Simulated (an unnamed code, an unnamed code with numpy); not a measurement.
# BN: gap against imposed strain, fitted and tested on a withheld row

System: BN, 1 B and 1 N in the cell. From the study “BN under uniaxial strain along [110]”.

Method: DFT r2SCAN, scalar-relativistic, plane waves, PAW; PAW set soft_1 (unnamed code). Settings shared by all rows: cutoff 500 eV, 8×8×8 k-mesh. Under compression the gap changes by -89 meV for each per cent of compression (line through 5 points, worst residual 2 meV). Under tension the gap changes by -148 meV for each per cent of tension (line through 5 points, worst residual 1 meV). The strain splits the valence top: the next level lies 53 meV below it at -1 % and 50 meV below it at +1 %. Without spin–orbit coupling, spacings that are not well above its splitting, and the hole masses, are not those of the real crystal. Semilocal functionals usually give gaps that are too small, and light masses that are too light along with them.

Strain along [110] imposed, the two axes across it free; first free axis [1-10], second [001].

The table, with one value held back:

| imposed strain | gap (eV) |
| --- | --- |
| -0.02 | 4.8171 |
| -0.015 | 4.8649 |
| -0.01 | 4.9104 |
| -0.005 | 4.9534 |
| 0 | 4.9943 |
| 0.005 | 4.9216 |
| 0.01 | 4.8477 |
| 0.015 | ? |
| 0.02 | 4.6974 |

Q: Fit the rows given and predict the gap at imposed strain = 0.015.

**Law.** Strain of this kind splits degenerate edges, and another branch bounds the gap on each side of zero, so two straight lines meet in a kink at x = 0, where x is the imposed strain. In symbols, E_g = c0 + c1 min(x, 0) + c2 max(x, 0), with gap in eV.

**Fit.** Least squares on 8 rows gives c0 = 4.99664, c1 = 8.86086 and c2 = -14.9514.

| imposed strain | computed | fit | computed − fit |
| --- | --- | --- | --- |
| -0.02 | 4.8171 | 4.81942 | -0.00232 |
| -0.015 | 4.8649 | 4.86373 | 0.00117 |
| -0.01 | 4.9104 | 4.90803 | 0.00237 |
| -0.005 | 4.9534 | 4.95234 | 0.00106 |
| 0 | 4.9943 | 4.99664 | -0.00234 |
| 0.005 | 4.9216 | 4.92188 | -0.00028 |
| 0.01 | 4.8477 | 4.84713 | 0.00057 |
| 0.02 | 4.6974 | 4.69761 | -0.00021 |

The gap moves by -88.6 meV for each per cent of compression and by -150 meV for each per cent of tension.

**Prediction.** At imposed strain = 0.015 the law predicts 4.77237 eV. The computed value is 4.7732 eV, 0.00083 above the prediction (under 0.1 % of it). The row lies between fitted rows, so this is an interpolation. The miss is smaller than the rms residual of the fit, 0.00156.

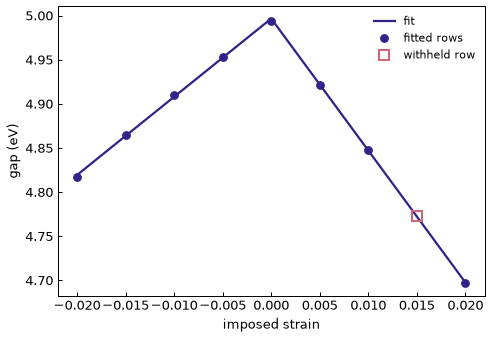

The rows, the fitted law and the withheld row.

Wall times in the study that this comes from, which may hold more runs than are used here (unnamed code, r2SCAN, BN, 2 atoms, k-mesh 8×8×8, cutoff 500 eV), all on 4 threads of Arm Neoverse V1, shared host:

| run | dense mesh | runs | wall time |
| --- | --- | --- | --- |
| SCF | – | 2 | 0.52 to 1 s each |
| cell relaxation | – | 2 | 1.5 to 1.6 s each |
| SCF, dense-mesh levels and bands, from a saved state | 16×16×16 | 1 | 1.1 s |
| SCF and states at listed k-points, from a saved state | – | 9 | 0.85 to 1.7 s each |
| relaxation of atoms | – | 16 | 2.5 to 3.3 s each |
| SCF, dense-mesh levels and bands, from a saved state | 8×8×8 | 8 | 1.4 to 1.6 s each |

Each time is that of one step. Some steps read the files of earlier runs, which need not all be listed here.

[Hosts, paths, dates, database ids (printed as entryN), source tags and the programs' standing remarks are cut or masked in the printed files.]
